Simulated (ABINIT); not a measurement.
**BN (Qingsongite): making up for missing bands**

Aim: few bands, with and without a completion of the sum over empty states, for BN (Qingsongite).

Method: PBE and many-body steps on it, plane waves, in ABINIT 10.8.3.

### Step 1. Set-up

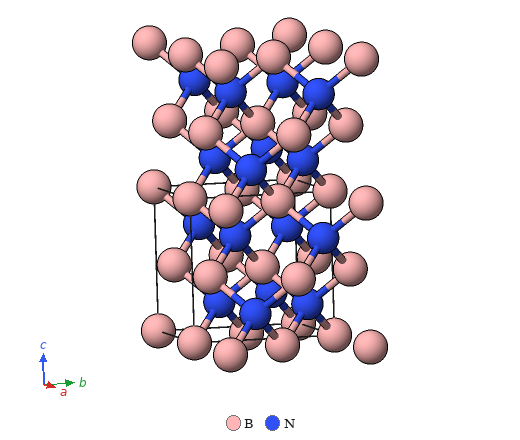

The cell as given, slightly off an axis (boron pink, nitrogen blue). 2×1×2 cells are drawn. This picture shows the conventional cell, with its axes. Bonds to atoms that aren't drawn are left out. Some periodic images of atoms are drawn too.

The cell and positions come from the Crystallography Open Database and are kept as given unless a step says otherwise.

### Step 2. Empty states on the mesh, 8×8×8 mesh, 61 bands

This step: ABINIT 10.8.3; DFT, PBE, plane waves, norm-conserving pseudopotentials.

The sums over transitions need many empty states on a uniform mesh; this step solves for them.

run.abi reads:

```
acell 3*1.0 Angstrom
rprim 
  -0.000000000000 1.807500000000 1.807500000000
  1.807500000000 0.000000000000 1.807500000000
  1.807500000000 1.807500000000 -0.000000000000
ntypat 2
znucl 5 7
natom 2
typat 1 2
xred 
  0.000000000000 0.000000000000 0.000000000000
  0.250000000000 0.250000000000 0.250000000000
pp_dirpath "pseudos"
pseudos "B.upf, N.upf"
ecut 36
ngkpt 8 8 8
nshiftk 1
shiftk 0 0 0
kptopt 1
chksymbreak 0
irdden 1
istwfk *1
nband 61
prtvol 0
optdriver 6
gwr_task "HDIAGO"
paral_kgb 0
occopt 1
indata_prefix "in"
outdata_prefix "out"
tmpdata_prefix "tmp"
```

On the command line:

```console
> OMP_NUM_THREADS=1 mpirun -n 8 abinit run.abi > log
```

The program printed:

```text
.Version 10.8.3 of ABINIT. v10.8.2 released Aug 2026.

 Symmetries : space group F-4 3 m (#216); Bravais cF (face-center cubic)
[... echo of the input left out ...]
== DATASET  1 ==================================================================
-   mpi_nproc: 8, omp_nthreads: 1 (-1 if OMP is not activated)

--- !DatasetInfo
iteration_state: {dtset: 1, }
dimensions: {natom: 2, nkpt: 29, mband: 61, nsppol: 1, nspinor: 1, nspden: 1, mpw: 869, }
cutoff_energies: {ecut:  36.0, pawecutdg:  -1.0, }
[...]
Indirect band gap semiconductor
 Fundamental gap:     4.535 (eV)
   VBM:     8.220 (eV) at k: [ 0.0000E+00,  0.0000E+00,  0.0000E+00]
   CBM:    12.755 (eV) at k: [ 5.0000E-01,  5.0000E-01,  0.0000E+00]
 Direct gap:         8.878 (eV) at k: [ 0.0000E+00,  0.0000E+00,  0.0000E+00]

== END DATASET(S) ==============================================================
================================================================================

 -outvars: echo values of variables after computation  --------
           etotal      0.0000000000E+00
            nband          61
             nkpt          29
          spgroup         216
 [... the other variables as echoed above ...]

 Calculation completed.
```

Run time: 4.9 s. Hardware: 8 MPI ranks of Arm Neoverse V2, shared host; peak memory 0.76 GiB.

This step gave:

* gap: 4.535 eV
* k of the valence top: 0, 0, 0
* k of the conduction bottom: 0.5, 0.5, 0
* least direct gap: 8.878 eV
* k points computed: 29
* lowest point of the top converged band, above the valence top: 119.7461 eV

On this mesh the gap is 4.535 eV.

The density comes from a self-consistent run that is not shown.

### Step 3. Screening, 8×8×8 mesh, 53 bands, screening to 228.6 eV

The RPA dielectric matrix is built and inverted for each q.

This step: RPA screening on PBE, plane waves, norm-conserving pseudopotentials.

Edit run.abi of step 2 so:

```diff
@@ -20,10 +20,11 @@
 chksymbreak 0
-irdden 1
 istwfk *1
-nband 61
-prtvol 0
-optdriver 6
-gwr_task "HDIAGO"
-paral_kgb 0
 occopt 1
+irdwfk 1
+optdriver 3
+nband 53
+ecuteps 8.4
+inclvkb 2
+awtr 1
+symchi 1
 indata_prefix "in"
```

The program printed:

```text
.Version 10.8.3 of ABINIT. v10.8.2 released Aug 2026.

 Symmetries : space group F-4 3 m (#216); Bravais cF (face-center cubic)
[... echo of the input left out ...]
== DATASET  1 ==================================================================
-   mpi_nproc: 8, omp_nthreads: 1 (-1 if OMP is not activated)

--- !DatasetInfo
iteration_state: {dtset: 1, }
dimensions: {natom: 2, nkpt: 29, mband: 53, nsppol: 1, nspinor: 1, nspden: 1, mpw: 869, }
cutoff_energies: {ecut:  36.0, pawecutdg:  -1.0, }
electrons: {nelect:   8.00000000E+00, charge:   0.00000000E+00, occopt:   1.00000000E+00, tsmear:   1.00000000E-02, }

 SCREENING: Calculation of the susceptibility and dielectric matrices

 Based on a program developped by R.W. Godby, V. Olevano, G. Onida, and L. Reining.
 Incorporated in ABINIT by V. Olevano, G.-M. Rignanese, and M. Torrent.
.Using double precision arithmetic ; gwpc =  8

[... cell and pseudopotentials left out ...]
--------------------------------------------------------------------------------

 ==== K-mesh for the wavefunctions ====
 Number of points in the irreducible wedge :    29
[... list of points left out ...]
 Together with 24 symmetry operations and time-reversal symmetry
 yields   512 points in the full Brillouin Zone.

 ==== Q-mesh for the screening function ====
 Number of points in the irreducible wedge :    29
[... list of points left out ...]
 Together with 24 symmetry operations and time-reversal symmetry
 yields   512 points in the full Brillouin Zone.

 setmesh: FFT mesh size selected  =    20x   20x   20
          total number of points  =         8000

 vcoul_init : cutoff-mode = AUXILIARY_FUNCTION
 q-points for optical limit:   1
     1)      0.000010    0.000020    0.000030

- screening: taking advantage of time-reversal symmetry
- Maximum band index for partially occupied states nbvw = 4
- Remaining bands to be divided among processors   nbcw = 49
- Number of bands treated by each node ~6

 Number of electrons calculated from density =    8.0000; Expected =    8.0000
 average of density, n =  0.100376
 r_s =    1.3348
 omega_plasma =   30.5612 [eV]

 calculating chi0 at frequencies [eV] :
  1    0.000000E+00    0.000000E+00
  2    0.000000E+00    3.056116E+01

--------------------------------------------------------------------------------
  q-point number  1        q = ( 0.000000, 0.000000, 0.000000) [r.l.u.]
--------------------------------------------------------------------------------
[... chi0 elements left out ...]
 For q-point:  0.000010 0.000020 0.000030
  dielectric constant =   4.3132
  dielectric constant without local fields =   4.6602

  Average fulfillment of the sum rule on Im[epsilon] for q-point    1 :     82.68  [%]
[... wings left out ...]
  q-point number  2        q = ( 0.125000, 0.000000, 0.000000) [r.l.u.]
--------------------------------------------------------------------------------
[... chi0 elements left out ...]
  Average fulfillment of the sum rule on Im[epsilon] for q-point    2 :     95.95  [%]

 [... 27 further q-points ...]
```

It took 19 s on 8 MPI ranks; peak memory 0.94 GiB; 2.5 min of CPU time.

Numbers from this step:

```yaml
eps_infinity_with_local_fields_on_this_mesh_along_the_program_s_q_direction: 4.313
the_same_without_local_fields: 4.660
plasma_frequency: 30.56 eV
plane_waves_in_the_screening_matrix: 89
```

Local fields lower ε∞ by 7 %.

### Step 4. 53 bands

The self-energy is evaluated for the states that the input lists, and the levels follow from it, in one-shot runs by the linearised quasiparticle equation.

This step: G0W0 on PBE, plane waves, norm-conserving pseudopotentials.

Edit run.abi of step 3 so:

```diff
@@ -23,8 +23,17 @@
 irdwfk 1
-optdriver 3
+optdriver 4
 nband 53
+gwcalctyp 0
+ecutsigx 36
+symsigma 1
+nkptgw 2
+kptgw 
+  0.0000000000 0.0000000000 0.0000000000
+  0.5000000000 0.5000000000 0.0000000000
+bdgw 
+  2 7
+  3 6
 ecuteps 8.4
-inclvkb 2
-awtr 1
-symchi 1
+irdscr 1
+ppmodel 1
 indata_prefix "in"
```

The program printed:

```text
.Version 10.8.3 of ABINIT. v10.8.2 released Aug 2026.

 Symmetries : space group F-4 3 m (#216); Bravais cF (face-center cubic)
[... echo of the input left out ...]
== DATASET  1 ==================================================================
-   mpi_nproc: 8, omp_nthreads: 1 (-1 if OMP is not activated)

--- !DatasetInfo
iteration_state: {dtset: 1, }
dimensions: {natom: 2, nkpt: 29, mband: 53, nsppol: 1, nspinor: 1, nspden: 1, mpw: 869, }
cutoff_energies: {ecut:  36.0, pawecutdg:  -1.0, }
electrons: {nelect:   8.00000000E+00, charge:   0.00000000E+00, occopt:   1.00000000E+00, tsmear:   1.00000000E-02, }

 SIGMA: Calculation of the GW corrections

 Based on a program developped by R.W. Godby, V. Olevano, G. Onida, and L. Reining.
 Incorporated in ABINIT by V. Olevano, G.-M. Rignanese, and M. Torrent.
.Using double precision arithmetic ; gwpc =  8

[... cell and pseudopotentials left out ...]
--------------------------------------------------------------------------------

 ==== K-mesh for the wavefunctions ====
 Number of points in the irreducible wedge :    29
[... list of points left out ...]
 Together with 24 symmetry operations and time-reversal symmetry
 yields   512 points in the full Brillouin Zone.

 ==== Q-mesh for screening function ====
 Number of points in the irreducible wedge :    29
[... list of points left out ...]
 Together with 24 symmetry operations and time-reversal symmetry
 yields   512 points in the full Brillouin Zone.

 vcoul_init : cutoff-mode = AUXILIARY_FUNCTION
 q-points for optical limit:   1
     1)      0.000010    0.000020    0.000030
 setmesh: FFT mesh size selected  =    25x   25x   25
          total number of points  =        15625

 Number of electrons calculated from density =    8.0000; Expected =    8.0000
 average of density, n =  0.100376
 r_s =    1.3348
 omega_plasma =   30.5612 [eV]

 === KS Band Gaps ===
  >>>> For spin  1
   Minimum direct gap =   8.8782 [eV], located at k-point      :   0.0000  0.0000  0.0000
   Fundamental gap    =   4.5349 [eV], Top of valence bands at :   0.0000  0.0000  0.0000
                                       Bottom of conduction at :   0.5000  0.5000  0.0000
 SIGMA fundamental parameters:
 PLASMON POLE MODEL  1
 number of plane-waves for SigmaX                  869
 number of plane-waves for SigmaC and W             89
 number of plane-waves for wavefunctions           869
 number of bands                                    53
 number of independent spin polarizations            1
 number of spinorial components                      1
 number of k-points in IBZ                          29
 number of q-points in IBZ                          29
 number of symmetry operations                      24
 number of k-points in BZ                          512
 number of q-points in BZ                          512
 number of frequencies for dSigma/dE                 9
 frequency step for dSigma/dE [eV]                0.25
 number of omega for Sigma on real axis              0
 max omega for Sigma on real axis  [eV]           0.00
 zcut for avoiding poles [eV]                     0.10

 EPSILON^-1 parameters (SCR file):
 dimension of the eps^-1 matrix on file             89
 dimension of the eps^-1 matrix used                89
 number of plane-waves for wavefunctions           869
 number of bands                                    53
 number of q-points in IBZ                          29
 number of frequencies                               2
 number of real frequencies                          1
 number of imag frequencies                          1

 matrix elements of self-energy operator (all in [eV])

 Perturbative Calculation

--- !SelfEnergy_ee
iteration_state: {dtset: 1, }
kpoint     : [   0.000,    0.000,    0.000, ]
spin       : 1
KS_gap     :    8.878
QP_gap     :   10.895
Delta_QP_KS:    2.016
data: !SigmaeeData |
     Band     E0 <VxcDFT>   SigX SigC(E0)      Z dSigC/dE  Sig(E)    E-E0       E
        2   8.220 -18.520 -22.080   2.641   0.828  -0.207 -19.281  -0.762   7.458
        3   8.220 -18.520 -22.080   2.641   0.828  -0.207 -19.281  -0.762   7.458
        4   8.220 -18.520 -22.080   2.641   0.828  -0.207 -19.281  -0.762   7.458
        5  17.099 -13.778  -7.152  -5.139   0.843  -0.186 -12.524   1.255  18.353
        6  17.099 -13.778  -7.152  -5.139   0.843  -0.186 -12.524   1.255  18.353
        7  17.099 -13.778  -7.152  -5.139   0.843  -0.186 -12.524   1.255  18.353

--- !SelfEnergy_ee
iteration_state: {dtset: 1, }
kpoint     : [   0.500,    0.500,    0.000, ]
spin       : 1
KS_gap     :    9.442
QP_gap     :   11.378
Delta_QP_KS:    1.936
data: !SigmaeeData |
     Band     E0 <VxcDFT>   SigX SigC(E0)      Z dSigC/dE  Sig(E)    E-E0       E
        3   3.313 -16.496 -21.657   3.609   0.820  -0.220 -17.769  -1.273   2.040
        4   3.313 -16.496 -21.657   3.609   0.820  -0.220 -17.769  -1.273   2.040
        5  12.755 -12.570  -7.394  -4.400   0.855  -0.170 -11.907   0.663  13.418
        6  17.562 -12.696  -6.779  -4.986   0.851  -0.175 -11.904   0.792  18.354

== END DATASET(S) ==============================================================
================================================================================

 -outvars: echo values of variables after computation  --------
           etotal      0.0000000000E+00
            nband          53
             nkpt          29
          spgroup         216
 [... the other variables as echoed above ...]

 Calculation completed.
```

Elapsed: 2.9 s, on 8 MPI ranks; peak memory 0.12 GiB; 22 s of CPU time.

Numbers from this step:

```yaml
g0w0_gap_on_the_points_computed: 5.960 eV
starting_gap_on_the_mesh: 4.535 eV
k_of_the_valence_top: 0, 0, 0
k_of_the_conduction_bottom: 0.5, 0.5, 0
z_at_the_valence_top: 0.828
z_at_the_conduction_bottom: 0.855
least_direct_g0w0_gap_on_the_computed_points: 10.90 eV
```

The gap on the mesh goes from 4.53 eV to 5.96 eV, a correction of +1.43 eV.

### Step 5. Screening, 8×8×8 mesh, 12 bands, screening to 228.6 eV

This step: RPA screening on PBE, plane waves, norm-conserving pseudopotentials.

Edit run.abi of step 4 so:

```diff
@@ -23,17 +23,8 @@
 irdwfk 1
-optdriver 4
-nband 53
-gwcalctyp 0
-ecutsigx 36
-symsigma 1
-nkptgw 2
-kptgw 
-  0.0000000000 0.0000000000 0.0000000000
-  0.5000000000 0.5000000000 0.0000000000
-bdgw 
-  2 7
-  3 6
+optdriver 3
+nband 12
 ecuteps 8.4
-irdscr 1
-ppmodel 1
+inclvkb 2
+awtr 1
+symchi 1
 indata_prefix "in"
```

The program printed:

```text
.Version 10.8.3 of ABINIT. v10.8.2 released Aug 2026.

 Symmetries : space group F-4 3 m (#216); Bravais cF (face-center cubic)
[... echo of the input left out ...]
== DATASET  1 ==================================================================
-   mpi_nproc: 8, omp_nthreads: 1 (-1 if OMP is not activated)

--- !DatasetInfo
iteration_state: {dtset: 1, }
dimensions: {natom: 2, nkpt: 29, mband: 12, nsppol: 1, nspinor: 1, nspden: 1, mpw: 869, }
cutoff_energies: {ecut:  36.0, pawecutdg:  -1.0, }
electrons: {nelect:   8.00000000E+00, charge:   0.00000000E+00, occopt:   1.00000000E+00, tsmear:   1.00000000E-02, }

 SCREENING: Calculation of the susceptibility and dielectric matrices

 Based on a program developped by R.W. Godby, V. Olevano, G. Onida, and L. Reining.
 Incorporated in ABINIT by V. Olevano, G.-M. Rignanese, and M. Torrent.
.Using double precision arithmetic ; gwpc =  8

[... cell and pseudopotentials left out ...]
--------------------------------------------------------------------------------

 ==== K-mesh for the wavefunctions ====
 Number of points in the irreducible wedge :    29
[... list of points left out ...]
 Together with 24 symmetry operations and time-reversal symmetry
 yields   512 points in the full Brillouin Zone.

 ==== Q-mesh for the screening function ====
 Number of points in the irreducible wedge :    29
[... list of points left out ...]
 Together with 24 symmetry operations and time-reversal symmetry
 yields   512 points in the full Brillouin Zone.

 setmesh: FFT mesh size selected  =    20x   20x   20
          total number of points  =         8000

 vcoul_init : cutoff-mode = AUXILIARY_FUNCTION
 q-points for optical limit:   1
     1)      0.000010    0.000020    0.000030

- screening: taking advantage of time-reversal symmetry
- Maximum band index for partially occupied states nbvw = 4
- Remaining bands to be divided among processors   nbcw = 8
- Number of bands treated by each node ~1

 Number of electrons calculated from density =    8.0000; Expected =    8.0000
 average of density, n =  0.100376
 r_s =    1.3348
 omega_plasma =   30.5612 [eV]

 calculating chi0 at frequencies [eV] :
  1    0.000000E+00    0.000000E+00
  2    0.000000E+00    3.056116E+01

--------------------------------------------------------------------------------
  q-point number  1        q = ( 0.000000, 0.000000, 0.000000) [r.l.u.]
--------------------------------------------------------------------------------
[... chi0 elements left out ...]
 For q-point:  0.000010 0.000020 0.000030
  dielectric constant =   4.2860
  dielectric constant without local fields =   4.6145

  Average fulfillment of the sum rule on Im[epsilon] for q-point    1 :     18.89  [%]
[... wings left out ...]
  q-point number  2        q = ( 0.125000, 0.000000, 0.000000) [r.l.u.]
--------------------------------------------------------------------------------
[... chi0 elements left out ...]
  Average fulfillment of the sum rule on Im[epsilon] for q-point    2 :     75.02  [%]

 [... 27 further q-points ...]
```

Wall time 40 s (8 MPI ranks); peak memory 0.75 GiB; 2.2 min of CPU time.

This step gave:

```yaml
eps_infinity_with_local_fields_on_this_mesh_along_the_program_s_q_direction: 4.286
the_same_without_local_fields: 4.614
plasma_frequency: 30.56 eV
plane_waves_in_the_screening_matrix: 89
```

(Part 1 of 2 ends here.)

[Paths, hosts, dates, memory and timing lines, banners, echoed tables and standing remarks are left out of the program output.]

[Logs are printed without paths, hosts, clocks, repeated set-up lines and the standing remarks that a program may print on its own settings, such as how far it seeks lower states.]

[Runs of the session that timed out or met a known fault of the program may be left out.]

[Hosts, paths, dates, database ids (printed as entryN), source tags and the programs' standing remarks are cut or masked in the printed files.]

[G0W0 gaps are taken among the corrected bands and points alone; a level outside them can change the order at an edge.]

[Where the unnamed code stands beside ABINIT at settings called matched, ABINIT's density can come from a denser mesh and the files from another edition; pairs whose starting gaps differed by over 0.03 eV were left out, so agreement reads better than it is.]
